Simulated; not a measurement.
**Single-point calculation, with input and output: Yb2CN2O2 (part 1 of 2)**

Yb2CN2O2 (P-3m1, 7 atoms in the cell), computed with DFT PBEsol+U, scalar-relativistic, plane waves, PAW, Ueff = 6 eV on Yb f, spin-polarised.

The structure derives from a Materials Project entry. Figures and captions count atoms from 1; the log counts them from 0 in places.

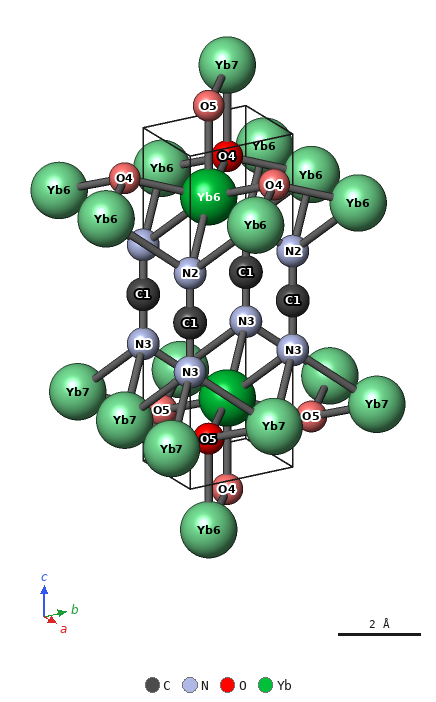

Fig. 1: The input geometry (ball-and-stick view of the cell of the calculation, seen slightly off an axis; neighbours outside the cell are drawn fainter; atoms are numbered from 1 in the order of the input). An atom can appear more than once, as a periodic image.

The input:
```yaml
crystal:
  lattice:
    - [3.765292, 0.0, 0.0]
    - [-1.882646, 3.26083853, 0.0]
    - [0.0, 0.0, 8.35911336]
  atoms:
    - { symbol: C, position: [0.0, 0.0, 0.5] }
    - { symbol: "N", position: [0.0, 0.0, 0.648304] }
    - { symbol: "N", position: [0.0, 0.0, 0.351696] }
    - { symbol: O, position: [0.3333333333, 0.6666666667, 0.898965] }
    - { symbol: O, position: [0.6666666667, 0.3333333333, 0.101035] }
    - { symbol: Yb, position: [0.6666666667, 0.3333333333, 0.827593], spin: 1.0 }
    - { symbol: Yb, position: [0.3333333333, 0.6666666667, 0.172407], spin: 1.0 }
basis:
  ecutwfc: 420
kpoints:
  mp_grid: { grid: [6, 6, 2] }
hamiltonian:
  xc: pbesol
  hubbard: { sites: [{ species: Yb, l: f, u_eff: 6.0 }] }
scf:
  occupations: { method: gaussian, width: 0.1 }
  lower_state_search: "off"
output:
  forces: true
  stress: true
  eigenvalues: true
  populations: true
  hubbard: { sites: [{ species: Yb, l: f }] }
magnetization:
  spin_polarized: true
```

Run as:
```bash
dft run input.yaml --threads 8 --pin off --max-ram 14336MiB --backend cpu --events-out ev --progress --plain --runs-dir out
```

Output:
```
C: projections on atomic orbitals take those of the free atom [He] 2s2 2p2, of charge +0.00 (hamiltonian.pseudopotentials.projection_atoms); the dataset's partial waves leave at most 3.7e-9 of an orbital's norm unspanned inside its sphere
N: projections on atomic orbitals take those of the free atom [He] 2s2 2p3, of charge +0.00 (hamiltonian.pseudopotentials.projection_atoms); the dataset's partial waves leave at most 9.3e-9 of an orbital's norm unspanned inside its sphere
O: projections on atomic orbitals take those of the free atom [He] 2s2 2p4, of charge +0.00 (hamiltonian.pseudopotentials.projection_atoms); the dataset's partial waves leave at most 1.9e-8 of an orbital's norm unspanned inside its sphere
Yb: projections on atomic orbitals take those of the free atom [Kr 4d10] 4f14 5s2 5p6 5d0 6s2, of charge +0.00 (hamiltonian.pseudopotentials.projection_atoms); the dataset's partial waves leave at most 1.5e-4 of an orbital's norm unspanned inside its sphere
Engine: dft, x86_64-unknown-linux-gnu
Pseudopotentials: kind: paw
Pseudopotential: C, paw, valence charge 4, recommended cutoff 420 eV (normal), C.paw
Pseudopotential: N, paw, valence charge 5, recommended cutoff 420 eV (normal), N.paw
Pseudopotential: O, paw, valence charge 6, recommended cutoff 420 eV (normal), O.paw
Pseudopotential: Yb, paw, valence charge 24, recommended cutoff 420 eV (normal), Yb.paw
Functional definition: PBEsol
  exchange = pbesol_x
  correlation = pbesol_c
Crystal: 7 atoms, lattice volume = 102.633 Å³
Basis set: ecut = 420 eV, 2019 PW (Γ), exchange–correlation on 54×54×120 points (8 copies of the dense FFT grid, shifted against one another)
Bands: 46, of which v1, the nominal top of the filled ones, is band 37 counted from 1 (36 counted from 0)
Symmetry: 12 space group operations
Space group: P-3m1 (ITA 164), of the structure as read, at distance tolerance 4.7e-5 Å
Magnetic group: BNS 164.85 (UNI 1315), of the structure as read, at distance tolerance 4.7e-5 Å
k-points: 14 of 72
Non-local potential: C, projectors of the file, l = 0: 2, l = 1: 2, l = 2: 1
Non-local potential: N, projectors of the file, l = 0: 2, l = 1: 2, l = 2: 1
Non-local potential: O, projectors of the file, l = 0: 2, l = 1: 2, l = 2: 1
Non-local potential: Yb, projectors of the file, l = 0: 3, l = 1: 2, l = 2: 2, l = 3: 3
PAW form: soft (Blöchl's): semilocal exchange-correlation on the pseudo side does not see the compensation charge
PAW frozen core: C, regenerated for the run's functional, and the local potential with it (the file was generated under x = pbe(κ = 0.804, μ = 0.2195149727645171), c = pbe(β = 0.06672455060314922))
PAW frozen core: N, regenerated for the run's functional, and the local potential with it (the file was generated under x = pbe(κ = 0.804, μ = 0.2195149727645171), c = pbe(β = 0.06672455060314922))
PAW frozen core: O, regenerated for the run's functional, and the local potential with it (the file was generated under x = pbe(κ = 0.804, μ = 0.2195149727645171), c = pbe(β = 0.06672455060314922))
PAW frozen core: Yb, regenerated for the run's functional, and the local potential with it (the file was generated under x = pbe(κ = 0.804, μ = 0.2195149727645171), c = pbe(β = 0.06672455060314922))
PAW one-centre angular grid: C, 110 points (default); XC on 64 Gauss nodes
PAW one-centre angular grid: N, 110 points (default); XC on 64 Gauss nodes
PAW one-centre angular grid: O, 110 points (default); XC on 64 Gauss nodes
PAW one-centre angular grid: Yb, 590 points (default); XC on 64 Gauss nodes
Initial density: superposition of atomic densities (chi_scale 0.1, normalization cell, long waves kept (reshape's long-wave potential 0.76 eV rms))
Starting moments: Σ|m| = 2 μB on 2 of 7 sites
Initial wavefunctions: pseudopotential atomic-orbital guess
Functional: x = pbesol(κ = 0.804, μ = 0.12345679012345678), c = pbesol(β = 0.046)
SCF iter   1: F=—  HF=-29491.598282 eV  |F-HF|=—  |Δ(HF+E_count)|=         —  Δρ=1.05e-1 (↑7.90e-2 ↓1.05e-1)  dr2=3.81e1  dr2_m=4.70e-1  M=2.000 μB ∫|m|=2.033 μB  β_m=1.00  ethr=3.10e-3  ⟨swp⟩=6.6  Hψ=5640  notcnv=0
preconditioner: auto → Kerker (q_TF=auto, 2.584 Å⁻¹)  [metal: Δε(μ)=0.004 eV  Ē_g=12.820 eV  σ=0.100 eV  W_gap=0.02  n_scr=36 (ndim 8)  ℏωp=30.7 eV  f_vac=0.046  D(μ)=31.48/eV (n_scr^D=732)]
spin=Collinear: Kerker preconditioning applied to the charge; magnetization (m = ρ↑ − ρ↓) channel mixes plain (no charge-response kernel on spin).
SCF iter   2: F=—  HF=-29484.640496 eV  |F-HF|=—  |Δ(HF+E_count)|=    6.96e0  Δρ=4.54e-2 (↑4.54e-2 ↓3.66e-2)  dr2=6.21e0  dr2_m=5.62e-1  M=1.942 μB ∫|m|=1.961 μB  β_m=0.30  ethr=3.10e-3  ⟨swp⟩=4.1  Hψ=3486  notcnv=0  defer=97
SCF iter   3: F=—  HF=-29484.000898 eV  |F-HF|=—  |Δ(HF+E_count)|=   6.40e-1  Δρ=4.42e-2 (↑3.44e-2 ↓4.42e-2)  dr2=8.05e0  dr2_m=5.47e-2  M=2.000 μB ∫|m|=2.059 μB  β_m=1.00  ethr=3.10e-3  ⟨swp⟩=4.0  Hψ=3372  notcnv=0  defer=96
SCF iter   4: F=—  HF=-29483.317983 eV  |F-HF|=—  |Δ(HF+E_count)|=   6.83e-1  Δρ=2.45e-2 (↑2.07e-2 ↓2.45e-2)  dr2=7.69e-1  dr2_m=1.84e-1  M=1.853 μB ∫|m|=1.893 μB  β_m=0.30  ethr=3.10e-3  ⟨swp⟩=4.0  Hψ=2825  notcnv=0  defer=90
SCF iter   5: F=—  HF=-29483.658506 eV  |F-HF|=—  |Δ(HF+E_count)|=   3.41e-1  Δρ=1.64e-2 (↑1.20e-2 ↓1.64e-2)  dr2=1.16e0  dr2_m=6.56e-3  M=2.000 μB ∫|m|=2.052 μB  β_m=1.00  ethr=1.04e-3  ⟨swp⟩=2.8  Hψ=2519  notcnv=0  defer=92
SCF iter   6: F=—  HF=-29483.865283 eV  |F-HF|=—  |Δ(HF+E_count)|=   2.07e-1  Δρ=7.28e-3 (↑7.28e-3 ↓5.37e-3)  dr2=1.26e-1  dr2_m=1.33e-2  M=1.950 μB ∫|m|=1.993 μB  β_m=0.30  ethr=1.04e-3  ⟨swp⟩=3.6  Hψ=2274  notcnv=0  defer=92
SCF iter   7: F=—  HF=-29484.062112 eV  |F-HF|=—  |Δ(HF+E_count)|=   1.97e-1  Δρ=2.23e-2 (↑3.62e-3 ↓2.23e-2)  dr2=4.96e-1  dr2_m=1.25e-1  M=1.772 μB ∫|m|=1.810 μB  β_m=0.30  ethr=1.71e-4  ⟨swp⟩=2.8  Hψ=2753  notcnv=0  defer=92
SCF iter   8: F=—  HF=-29484.085081 eV  |F-HF|=—  |Δ(HF+E_count)|=   2.30e-2  Δρ=9.19e-3 (↑2.63e-3 ↓9.19e-3)  dr2=1.60e-1  dr2_m=1.56e-2  M=1.999 μB ∫|m|=2.045 μB  β_m=1.00  ethr=1.71e-4  ⟨swp⟩=2.2  Hψ=2070  notcnv=0  defer=92
SCF iter   9: F=—  HF=-29484.209897 eV  |F-HF|=—  |Δ(HF+E_count)|=   1.25e-1  Δρ=8.85e-3 (↑4.94e-3 ↓8.85e-3)  dr2=2.36e-1  dr2_m=4.25e-3  M=2.000 μB ∫|m|=2.050 μB  β_m=1.00  ethr=1.71e-4  ⟨swp⟩=1.0  Hψ=1514  notcnv=0  defer=92
SCF iter  10: F=—  HF=-29484.278289 eV  |F-HF|=—  |Δ(HF+E_count)|=   6.84e-2  Δρ=6.94e-3 (↑5.61e-3 ↓6.94e-3)  dr2=2.01e-1  dr2_m=5.39e-4  M=2.000 μB ∫|m|=2.048 μB  β_m=0.30  ethr=1.71e-4  ⟨swp⟩=1.5  Hψ=1223  notcnv=0  defer=92
Mixer restart at iter 10: flushing history
spin-set hold released at iteration 10 (site moments contracting): the magnetisation degrees of freedom join the quasi-Newton model from the next iteration; the mixer history was flushed
SCF iter  11: F=—  HF=-29484.296048 eV  |F-HF|=—  |Δ(HF+E_count)|=   1.78e-2  Δρ=3.29e-3 (↑2.98e-3 ↓3.29e-3)  dr2=8.49e-2  dr2_m=1.03e-4  M=2.000 μB ∫|m|=2.043 μB  β_m=0.46  ethr=1.71e-4  ⟨swp⟩=2.5  Hψ=2163  notcnv=0  defer=92
SCF iter  12: F=—  HF=-29484.337530 eV  |F-HF|=—  |Δ(HF+E_count)|=   4.15e-2  Δρ=3.95e-3 (↑1.97e-3 ↓3.95e-3)  dr2=6.66e-2  dr2_m=1.18e-3  M=2.000 μB ∫|m|=2.043 μB  β_m=0.49  ethr=1.15e-4  ⟨swp⟩=2.0  Hψ=1732  notcnv=0  defer=92
SCF iter  13: F=—  HF=-29484.330633 eV  |F-HF|=—  |Δ(HF+E_count)|=   6.90e-3  Δρ=1.10e-3 (↑9.31e-4 ↓1.10e-3)  dr2=1.85e-2  dr2_m=2.11e-4  M=2.000 μB ∫|m|=2.036 μB  β_m=0.74  ethr=8.99e-5  ⟨swp⟩=2.4  Hψ=2246  notcnv=0  defer=92
SCF iter  14: F=—  HF=-29484.329228 eV  |F-HF|=—  |Δ(HF+E_count)|=   1.40e-3  Δρ=6.41e-4 (↑6.27e-4 ↓6.41e-4)  dr2=9.47e-3  dr2_m=1.96e-5  M=2.000 μB ∫|m|=2.036 μB  β_m=0.87  ethr=2.50e-5  ⟨swp⟩=2.8  Hψ=2346  notcnv=0  defer=92
SCF iter  15: F=—  HF=-29484.327802 eV  |F-HF|=—  |Δ(HF+E_count)|=   1.43e-3  Δρ=3.30e-4 (↑2.97e-4 ↓3.30e-4)  dr2=3.73e-3  dr2_m=7.01e-6  M=2.000 μB ∫|m|=2.036 μB  β_m=0.94  ethr=1.28e-5  ⟨swp⟩=2.6  Hψ=2079  notcnv=0  defer=92
SCF iter  16: F=—  HF=-29484.327297 eV  |F-HF|=—  |Δ(HF+E_count)|=   5.04e-4  Δρ=2.71e-4 (↑2.71e-4 ↓2.32e-4)  dr2=6.72e-4  dr2_m=1.59e-6  M=2.000 μB ∫|m|=2.036 μB  β_m=0.97  ethr=5.04e-6  ⟨swp⟩=2.0  Hψ=1916  notcnv=0  defer=92
SCF iter  17: F=—  HF=-29484.327344 eV  |F-HF|=—  |Δ(HF+E_count)|=   4.64e-5  Δρ=3.73e-4 (↑3.31e-4 ↓3.73e-4)  dr2=6.23e-4  dr2_m=1.55e-6  M=2.000 μB ∫|m|=2.036 μB  β_m=0.83  ethr=9.08e-7  ⟨swp⟩=2.0  Hψ=2228  notcnv=0  defer=92
SCF iter  18: F=—  HF=-29484.327261 eV  |F-HF|=—  |Δ(HF+E_count)|=   8.25e-5  Δρ=7.83e-5 (↑6.48e-5 ↓7.83e-5)  dr2=3.84e-5  dr2_m=7.70e-7  M=2.000 μB ∫|m|=2.036 μB  β_m=0.91  ethr=8.42e-7  ⟨swp⟩=2.0  Hψ=1972  notcnv=0  defer=92
SCF iter  19: F=—  HF=-29484.327293 eV  |F-HF|=—  |Δ(HF+E_count)|=   3.22e-5  Δρ=4.47e-5 (↑4.04e-5 ↓4.47e-5)  dr2=1.50e-5  dr2_m=1.04e-7  M=2.000 μB ∫|m|=2.036 μB  β_m=0.96  ethr=5.19e-8  ⟨swp⟩=2.0  Hψ=2298  notcnv=0  defer=92
SCF iter  20: F=—  HF=-29484.327302 eV  |F-HF|=—  |Δ(HF+E_count)|=   8.96e-6  Δρ=1.95e-5 (↑1.68e-5 ↓1.95e-5)  dr2=1.67e-6  dr2_m=1.08e-7  M=2.000 μB ∫|m|=2.036 μB  β_m=0.98  ethr=2.02e-8  ⟨swp⟩=2.0  Hψ=2016  notcnv=0  defer=92
SCF iter  21: F=—  HF=-29484.327305 eV  |F-HF|=—  |Δ(HF+E_count)|=   2.55e-6  Δρ=2.43e-5 (↑1.33e-5 ↓2.43e-5)  dr2=1.64e-6  dr2_m=4.88e-8  M=2.000 μB ∫|m|=2.036 μB  β_m=0.95  ethr=2.25e-9  ⟨swp⟩=2.8  Hψ=2329  notcnv=0  defer=92
SCF iter  22: F=—  HF=-29484.327305 eV  |F-HF|=—  |Δ(HF+E_count)|=   1.80e-7  Δρ=2.04e-5 (↑9.38e-6 ↓2.04e-5)  dr2=7.12e-7  dr2_m=4.10e-8  M=2.000 μB ∫|m|=2.036 μB  β_m=0.86  ethr=2.22e-9  ⟨swp⟩=3.2  Hψ=2516  notcnv=0  defer=92
SCF iter  23: F=—  HF=-29484.327305 eV  |F-HF|=—  |Δ(HF+E_count)|=   1.68e-7  Δρ=1.08e-5 (↑7.20e-6 ↓1.08e-5)  dr2=3.50e-7  dr2_m=6.87e-9  M=2.000 μB ∫|m|=2.036 μB  β_m=0.93  ethr=9.62e-10  ⟨swp⟩=2.1  Hψ=1986  notcnv=0  defer=92
SCF iter  24: F=-29484.327305 eV  HF=-29484.327305 eV  |F-HF|=5.97e-8  |Δ(HF+E_count)|=   7.23e-8  Δρ=3.83e-6 (↑2.92e-6 ↓3.83e-6)  dr2=7.99e-8  dr2_m=8.77e-10  M=2.000 μB ∫|m|=2.036 μB  ethr=1.35e-10  ⟨swp⟩=13.2  Hψ=8379  notcnv=0
SCF 1 converged in 24 iterations: F = -29484.327305 eV  dr2 = 7.99e-8
  greatest PAW one-centre occupation: 0.998 electrons in one spin orbital (limit 2), on the Yb atom at site 6 (counted from 0), in its partial waves of l = 0
```

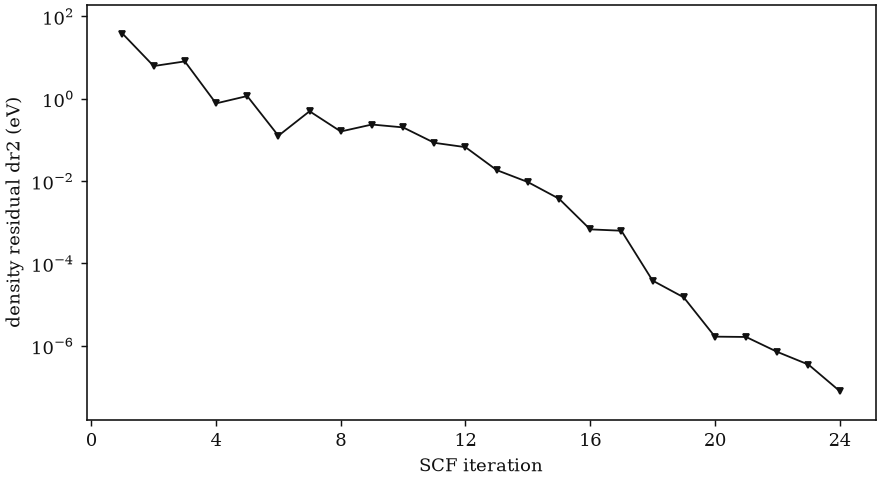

Fig. 2: Convergence of the self-consistent field: density residual dr2 against the SCF iteration. The residual comes down, with one marked jump up, by a factor of about 4, at step 7.

The PBEsol+U single point behind this (7 atoms in its input) took 1.6 s on 8 threads of AMD EPYC 9R45 (Zen 5), with a peak memory of 0.73 GiB. The host was shared with other jobs. The program was a development build.
